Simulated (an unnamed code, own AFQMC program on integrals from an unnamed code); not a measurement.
# BGeH (triplet): quantum Monte Carlo beside coupled cluster at angle Ge1–B2–H3 = 86.3°, cc-pVDZ, part 2 of 2

unnamed code, Gaussian basis, and an in-house AFQMC program on its integrals; all values are calculated; cc-pVDZ, frozen cores. The steps go on from the part before.

### Step 12. Free-projection AFQMC, CISD trial on ROHF

It reads the integrals that the CCSD(T) run on this determinant wrote.

Started as:

```
$ afqmc ham --method free --trial cisd --walkers 60 --time-step 0.03 --max-blocks 80 --target-error 0.00034 --factor-cut 1e-05 --seed 1849 --times 0,0.3,0.6,1.2,1.8,2.4,3.6,4.8,6 --taylor-order 8
```

Output:

```text
orbitals 31  electrons 5 3  factors 245 of 506
reference energy -2100.47095100 Eh
CCSD correlation -0.16084847 Eh in 16 cycles, weight of the determinant in the CISD state 0.8149
repeat  energy at the last time / Eh  error
    10  -2100.640308  0.002165
    20  -2100.639498  0.001487
    30  -2100.639472  0.001160
    40  -2100.639409  0.000901
    50  -2100.640139  0.000963
    60  -2100.640454  0.000874
    70  -2100.640483  0.000770
    80  -2100.640302  0.000713
time / (1/Eh)  energy / Eh  error  mean overlap
  0.00  -2100.631727  0.000120  1.2261
  0.30  -2100.635318  0.000227  1.2265
  0.60  -2100.637228  0.000223  1.2253
  1.20  -2100.639014  0.000261  1.2343
  1.80  -2100.639639  0.000317  1.2386
  2.40  -2100.640578  0.000353  1.2265
  3.60  -2100.640476  0.000442  1.2421
  4.80  -2100.641593  0.000546  1.1883
  6.00  -2100.640302  0.000713  1.2415
energy -2100.640302 +/- 0.000713 Eh
```

Hardware: 1 thread of Intel Xeon 6975P-C (Granite Rapids), shared host.

Energy -57161.3346 ± 0.0194 eV. Caveats: remainder of the start not in the error; error above the target.

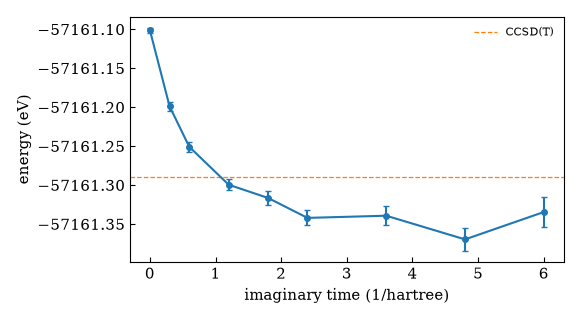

Energy against projection time, with error bars.

### Step 13. CCSD(T) on UHF

in.yaml reads:

```yaml
crystal:
  periodic: [false, false, false]
  atoms:
    - {symbol: Ge, position_ang: [0.187746, 0.000000, 0.195398]}
    - {symbol: B, position_ang: [-1.227847, 0.000000, -1.131609]}
    - {symbol: H, position_ang: [-0.360744, 0.000000, -1.944450]}
basis:
  gaussian: {orbitals: cc-pVDZ}
magnetization: {spin_polarized: true, initial_magnetization: 2}
correlation: {method: ccsd_t, electrons: outside_noble_gas, hamiltonian_folder: ham}
```

Started as:

```
$ dft run in.yaml --threads 1 --pin off --events-out ev --progress --plain --max-ram 1382MiB
```

Output, shortened:

```text
Functional definition: HF
  name "HF"
  cite "Fock, Z. Phys. 61, 126 (1930) doi:10.1007/BF01340294"
  parent pbe
[...]
506 factors; integrals over basis functions are off by at most 7.2e-4 eV
[...]
mean field -57156.90996575 eV, -2100.4776988962 hartree, gradient 2.0e-6 eV, S^2 2.135744; 8 other end points of the search recorded, 0 dependent functions left out
determinant -57156.90996575 eV, -2100.4776988962 hartree, with singles and doubles -57161.09723944 eV, -2100.6315783662 hartree
determinant -57155.52866729 eV, -2100.4269371140 hartree, with singles and doubles -57159.58044999 eV, -2100.5758373818 hartree
determinant -57155.02004503 eV, -2100.4082455907 hartree, with singles and doubles -57158.94341706 eV, -2100.5524268537 hartree
determinant -57154.97334054 eV, -2100.4065292323 hartree, with singles and doubles -57158.85685185 eV, -2100.5492456407 hartree
determinant -57154.48382818 eV, -2100.3885399850 hartree, with singles and doubles -57158.21368191 eV, -2100.5256095815 hartree
15 core orbitals not correlated: weight in the atoms' cores, before any rotation towards them, 0.999 or more for the frozen orbitals, at most 0.000 for the correlated occupied ones
reference -57156.90996575 eV, -2100.4776988962 hartree; 5, 3 occupied and 26, 28 virtual orbitals, 506 factors
second order -3.26932655 eV of doubles, -0.00000000 eV of singles
cycle   1  -4.18822727 eV  change   -9.5e-4 eV  update   4.6e-3
[...]
cycle  11  -4.19795774 eV  change    4.5e-6 eV  update   4.8e-6
perturbative correction -0.18258582 eV, -0.0067099051 hartree
Total energy: -57161.29050931 eV, -2100.6386809028 hartree
```

It took 1.8 s on 1 thread of Intel Xeon 6975P-C (Granite Rapids), shared host.

From the report: ⟨S²⟩ of the determinant 2.136 (pure triplet: 2.00); correlation -4.3805 eV; T1 0.051; largest double amplitude 0.10.

This run also writes the integrals to the folder ham.

### Step 14. CCSDT(Q) on UHF

in.yaml: that of step 13 with these lines changed.

```diff
@@ -9,2 +9,2 @@
 magnetization: {spin_polarized: true, initial_magnetization: 2}
-correlation: {method: ccsd_t, electrons: outside_noble_gas, hamiltonian_folder: ham}
+correlation: {method: ccsdt_q, electrons: outside_noble_gas}
```

Launched as before.

Output, shortened:

```text
Functional definition: HF
  name "HF"
  cite "Fock, Z. Phys. 61, 126 (1930) doi:10.1007/BF01340294"
  parent pbe
[...]
890 factors; integrals over basis functions are off by at most 2.5e-7 eV
[...]
mean field -57156.91002235 eV, -2100.4777009761 hartree, gradient 1.8e-6 eV, S^2 2.135744; 9 other end points of the search recorded, 0 dependent functions left out
determinant -57156.91002235 eV, -2100.4777009761 hartree, with singles and doubles -57161.09729292 eV, -2100.6315803316 hartree
determinant -57155.52873328 eV, -2100.4269395393 hartree, with singles and doubles -57159.58051298 eV, -2100.5758396970 hartree
determinant -57155.02009855 eV, -2100.4082475577 hartree, with singles and doubles -57158.94347508 eV, -2100.5524289858 hartree
determinant -57154.97340036 eV, -2100.4065314307 hartree, with singles and doubles -57158.85693851 eV, -2100.5492488255 hartree
determinant -57154.95517972 eV, -2100.4058618346 hartree, with singles and doubles -57158.83759165 eV, -2100.5485378416 hartree
determinant -57154.48388665 eV, -2100.3885421339 hartree, with singles and doubles -57158.21373629 eV, -2100.5256115800 hartree
15 core orbitals not correlated: weight in the atoms' cores, before any rotation towards them, 0.999 or more for the frozen orbitals, at most 0.000 for the correlated occupied ones
reference -57156.91002235 eV, -2100.4777009761 hartree; 5, 3 occupied and 26, 28 virtual orbitals, 890 factors
second order -3.26933509 eV of doubles, -0.00000000 eV of singles
cycle   1  -3.82563867 eV  change   -5.6e-1 eV  update   9.0e-2
[...]
cycle  23  -4.43443404 eV  change    5.6e-8 eV  update   6.2e-7
perturbative correction -0.01466199 eV, -0.0005388184 hartree
Total energy: -57161.35911838 eV, -2100.6412022396 hartree
```

Run time: 8 s. Hardware: 1 thread of Intel Xeon 6975P-C (Granite Rapids), shared host.

From the report: ⟨S²⟩ of the determinant 2.136 (pure triplet: 2.00); correlation -4.4491 eV; T1 0.060; largest double amplitude 0.13.

### Step 15. Phaseless AFQMC, CISD trial on UHF

It reads the integrals that the CCSD(T) run on this determinant wrote.

Started as:

```
$ afqmc ham --method phaseless --trial cisd --walkers 60 --populations 1 --least-time 40 --time-step 0.005 --steps-per-block 50 --equilibration-blocks 28 --max-blocks 300 --target-error 0.00034 --factor-cut 1e-05 --start spin_pure --seed 5777 --release-times 0.24,0.51,0.99,1.62,2.4 --release-step 0.03 --release-every 4 --taylor-order 6
```

Output:

```text
orbitals 31  electrons 5 3  factors 245 of 506
reference energy -2100.47769890 Eh
CCSD correlation -0.15427196 Eh in 16 cycles, weight of the determinant in the CISD state 0.8444
energy of the start -2100.628591 Eh
 block  time / (1/Eh)  mean weight  energy / Eh
     1     0.250  1.0003  -2100.628741
     2     0.500  0.9989  -2100.629726
     3     0.750  1.0003  -2100.630478
     4     1.000  1.0011  -2100.632340
     5     1.250  1.0001  -2100.633416
     6     1.500  0.9995  -2100.634289
     7     1.750  0.9998  -2100.634670
     8     2.000  1.0000  -2100.633952
     9     2.250  1.0001  -2100.633836
    10     2.500  0.9995  -2100.634863
    17     4.250  0.9993  -2100.641572
    25     6.250  1.0000  -2100.641894
    33     8.250  0.9989  -2100.648867
    41    10.250  1.0004  -2100.637492
    49    12.250  0.9995  -2100.645558
    57    14.250  1.0003  -2100.639797
    65    16.250  0.9996  -2100.642295
    73    18.250  1.0006  -2100.635929
    81    20.250  0.9999  -2100.637788
    89    22.250  1.0004  -2100.634430
    97    24.250  0.9987  -2100.643778
   105    26.250  1.0006  -2100.637933
   113    28.250  0.9984  -2100.639033
   121    30.250  0.9993  -2100.640030
   129    32.250  0.9976  -2100.642589
   137    34.250  0.9996  -2100.640189
   145    36.250  0.9998  -2100.639738
   153    38.250  0.9995  -2100.636032
   161    40.250  0.9992  -2100.635298
   169    42.250  0.9991  -2100.629625
   177    44.250  1.0019  -2100.639692
   185    46.250  0.9993  -2100.636465
   193    48.250  0.9998  -2100.636515
   201    50.250  0.9983  -2100.645908
   209    52.250  0.9982  -2100.645074
   217    54.250  0.9993  -2100.639028
   225    56.250  1.0014  -2100.635426
   233    58.250  1.0003  -2100.643430
   241    60.250  1.0009  -2100.637332
   249    62.250  1.0003  -2100.640406
   257    64.250  1.0003  -2100.642935
   265    66.250  0.9980  -2100.640063
   273    68.250  0.9988  -2100.645499
   281    70.250  0.9993  -2100.646001
   289    72.250  1.0004  -2100.646137
   297    74.250  1.0000  -2100.643233
   305    76.250  0.9996  -2100.645517
   313    78.250  1.0008  -2100.643529
   321    80.250  0.9990  -2100.635893
blocks merged  error / Eh  count
     1  0.000229  300
     2  0.000298  150
     4  0.000366  75
     8  0.000437  37
    16  0.000473  18
    32  0.000503  9
released: time / (1/Eh)  energy / Eh  error  mean overlap
  0.24  -2100.640449  0.000358  1.0048
  0.51  -2100.640435  0.000469  1.0003
  0.99  -2100.641105  0.000476  0.9924
  1.62  -2100.640957  0.000380  0.9921
  2.40  -2100.640326  0.000436  1.0117
energy -2100.640223 +/- 0.000473 Eh
```

Hardware: 1 thread of Intel Xeon 6975P-C (Granite Rapids), shared host.

Energy -57161.3325 ± 0.0129 eV. Caveats: constraint bias not in the error.

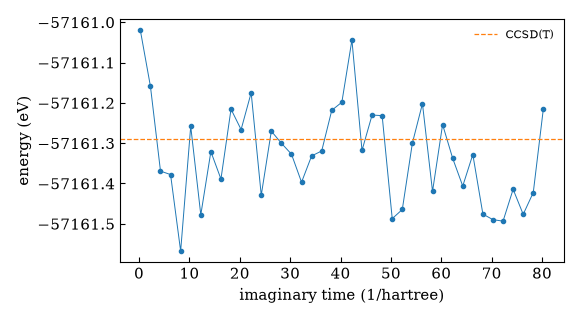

Block energies along the walk.

### Step 16. Phaseless AFQMC, single-determinant trial on UHF

It reads the integrals that the CCSD(T) run on this determinant wrote.

Started as:

```
$ afqmc ham --method phaseless --trial hf --walkers 120 --populations 1 --least-time 40 --time-step 0.005 --steps-per-block 20 --equilibration-blocks 112 --max-blocks 600 --target-error 0.00102 --factor-cut 1e-05 --start spin_pure --seed 9446 --taylor-order 6
```

Output:

```text
orbitals 31  electrons 5 3  factors 245 of 506
reference energy -2100.47769890 Eh
CCSD correlation -0.15427196 Eh in 16 cycles, weight of the determinant in the CISD state 0.8444
energy of the start -2100.479366 Eh
 block  time / (1/Eh)  mean weight  energy / Eh
     1     0.100  0.9995  -2100.502163
     2     0.200  1.0004  -2100.519985
     3     0.300  0.9999  -2100.532156
     4     0.400  1.0018  -2100.544944
     5     0.500  1.0010  -2100.559380
     6     0.600  1.0016  -2100.568196
     7     0.700  0.9997  -2100.572320
     8     0.800  1.0006  -2100.578047
     9     0.900  1.0001  -2100.583608
    10     1.000  1.0007  -2100.585430
    18     1.800  0.9987  -2100.601970
    35     3.500  1.0003  -2100.634077
    52     5.200  0.9991  -2100.623153
    69     6.900  0.9998  -2100.626222
    86     8.600  1.0019  -2100.639198
   103    10.300  1.0003  -2100.652171
   120    12.000  1.0007  -2100.653551
   137    13.700  1.0001  -2100.631771
   154    15.400  0.9992  -2100.639831
   171    17.100  1.0003  -2100.660040
   188    18.800  0.9988  -2100.632631
   205    20.500  0.9990  -2100.646288
   222    22.200  0.9997  -2100.648733
   239    23.900  0.9997  -2100.626151
   256    25.600  0.9989  -2100.630492
   273    27.300  0.9993  -2100.634465
   290    29.000  0.9996  -2100.644512
   307    30.700  1.0016  -2100.614927
   324    32.400  0.9986  -2100.631718
   341    34.100  1.0004  -2100.618155
   358    35.800  1.0003  -2100.640397
   375    37.500  0.9985  -2100.626030
   392    39.200  1.0010  -2100.619930
   409    40.900  1.0014  -2100.643399
   426    42.600  0.9999  -2100.625585
   443    44.300  1.0006  -2100.647755
   460    46.000  1.0006  -2100.662304
   477    47.700  0.9998  -2100.631761
   494    49.400  1.0006  -2100.628108
   511    51.100  1.0004  -2100.641630
   528    52.800  0.9999  -2100.630931
   545    54.500  1.0001  -2100.630131
   562    56.200  1.0004  -2100.630234
   579    57.900  1.0026  -2100.646942
   596    59.600  1.0003  -2100.646753
   613    61.300  1.0017  -2100.632279
   630    63.000  0.9998  -2100.648342
   647    64.700  1.0000  -2100.639821
   664    66.400  0.9997  -2100.632116
   681    68.100  0.9988  -2100.649604
   698    69.800  1.0013  -2100.645085
blocks merged  error / Eh  count
     1  0.000505  600
     2  0.000682  300
     4  0.000909  150
     8  0.001166  75
    16  0.001413  37
    32  0.001363  18
    64  0.001628  9
energy -2100.640087 +/- 0.001413 Eh
```

Energy -57161.3288 ± 0.0385 eV. Caveats: constraint bias not in the error.

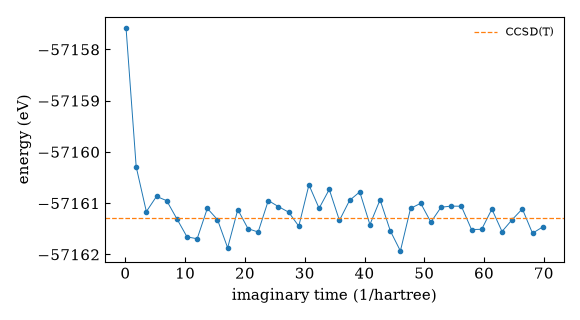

Block energies along the walk.

### Step 17. Free-projection AFQMC, CISD trial on UHF

It reads the integrals that the CCSD(T) run on this determinant wrote.

Started as:

```
$ afqmc ham --method free --trial cisd --walkers 60 --time-step 0.03 --max-blocks 80 --target-error 0.00034 --factor-cut 1e-05 --seed 1849 --times 0,0.3,0.6,1.2,1.8,2.4,3.6,4.8,6 --taylor-order 8
```

Output:

```text
orbitals 31  electrons 5 3  factors 245 of 506
reference energy -2100.47769890 Eh
CCSD correlation -0.15427196 Eh in 16 cycles, weight of the determinant in the CISD state 0.8444
repeat  energy at the last time / Eh  error
    10  -2100.639853  0.001774
    20  -2100.639940  0.001355
    30  -2100.639944  0.001031
    40  -2100.640249  0.000865
    50  -2100.640963  0.000825
    60  -2100.640850  0.000721
    70  -2100.640844  0.000681
    80  -2100.640515  0.000639
time / (1/Eh)  energy / Eh  error  mean overlap
  0.00  -2100.631973  0.000120  1.1831
  0.30  -2100.635514  0.000132  1.1807
  0.60  -2100.637333  0.000166  1.1816
  1.20  -2100.639099  0.000238  1.1899
  1.80  -2100.639834  0.000278  1.1928
  2.40  -2100.640511  0.000299  1.1831
  3.60  -2100.640366  0.000384  1.2065
  4.80  -2100.641854  0.000524  1.1510
  6.00  -2100.640515  0.000639  1.1968
energy -2100.640515 +/- 0.000639 Eh
```

Energy -57161.3404 ± 0.0174 eV. Caveats: remainder of the start not in the error; start is not spin pure; error above the target.

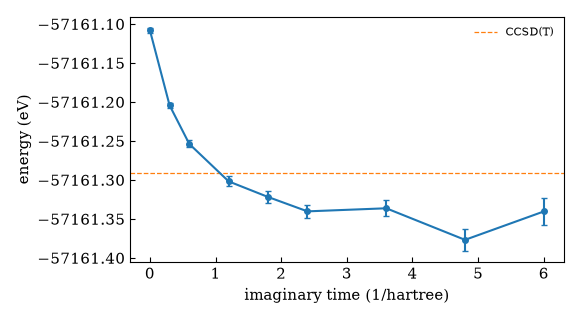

Energy against projection time, with error bars.

### Step 18. AFQMC on the ladder

On the ROHF determinant, counted from CCSDT(Q) (a yardstick, not exact):

```
                                                             level  energy (eV)  from CCSDT(Q) (kJ/mol)  statistical error (kJ/mol)
                                                                HF  -57156.7263                  +446.6                                     
                                                               MP2  -57160.1655                  +114.8                                     
                                                              CCSD  -57161.1033                   +24.3                                     
                                                           CCSD(T)  -57161.2894                    +6.3                                     
                                                          CCSDT(Q)  -57161.3548                     0.0                                     
               Phaseless AFQMC, CISD trial, step 0.005, 60 walkers  -57161.3516                    +0.3                         1.3
Phaseless AFQMC, single-determinant trial, step 0.005, 120 walkers  -57161.3419                    +1.2                         3.8
          Free-projection AFQMC, CISD trial, step 0.03, 60 walkers  -57161.3346                    +1.9                         1.9
```

On the UHF determinant, counted from CCSDT(Q) (a yardstick, not exact):

```
                                                             level  energy (eV)  from CCSDT(Q) (kJ/mol)  statistical error (kJ/mol)
                                                                HF  -57156.9100                  +429.3                                     
                                                               MP2  -57160.1793                  +113.8                                     
                                                              CCSD  -57161.1079                   +24.2                                     
                                                           CCSD(T)  -57161.2905                    +6.6                                     
                                                          CCSDT(Q)  -57161.3591                     0.0                                     
               Phaseless AFQMC, CISD trial, step 0.005, 60 walkers  -57161.3325                    +2.6                         1.2
Phaseless AFQMC, single-determinant trial, step 0.005, 120 walkers  -57161.3288                    +2.9                         3.7
          Free-projection AFQMC, CISD trial, step 0.03, 60 walkers  -57161.3404                    +1.8                         1.7
```

The functionals' totals stand on their own zeros and serve differences with other points: PBE -57196.161 eV; r2SCAN -57205.072 eV; PBE0 -57197.684 eV; B3LYP -57207.203 eV; wB97M-V -57202.189 eV; B2PLYP -57193.533 eV.

### Step 19. Summary of results

What follows sums up all 2 parts.

| quantity | value |
| --- | --- |
| CCSD(T) on ROHF from CCSDT(Q) | +6.3 kJ/mol |
| Phaseless AFQMC, CISD trial on ROHF from CCSDT(Q) | +0.3 ± 1.3 kJ/mol |
| Phaseless AFQMC, single-determinant trial on ROHF from CCSDT(Q) | +1.2 ± 3.8 kJ/mol |
| Free-projection AFQMC, CISD trial on ROHF from CCSDT(Q) | +1.9 ± 1.9 kJ/mol |
| CCSD(T) on UHF from CCSDT(Q) | +6.6 kJ/mol |
| Phaseless AFQMC, CISD trial on UHF from CCSDT(Q) | +2.6 ± 1.2 kJ/mol |
| Phaseless AFQMC, single-determinant trial on UHF from CCSDT(Q) | +2.9 ± 3.7 kJ/mol |
| Free-projection AFQMC, CISD trial on UHF from CCSDT(Q) | +1.8 ± 1.7 kJ/mol |

In words: On ROHF the phaseless walk with the CISD trial lies +0.3 kJ/mol from CCSDT(Q), within three error bars. Free projection has no constraint; at the last time it gives +1.9 ± 1.9 kJ/mol. On UHF the phaseless walk with the CISD trial lies +2.6 kJ/mol from CCSDT(Q), within three error bars. Free projection has no constraint; at the last time it gives +1.8 ± 1.7 kJ/mol, and from a start that isn't spin pure other spins can mix in. Error bars are statistical and leave out the constraint, the time step and what remains of the start.
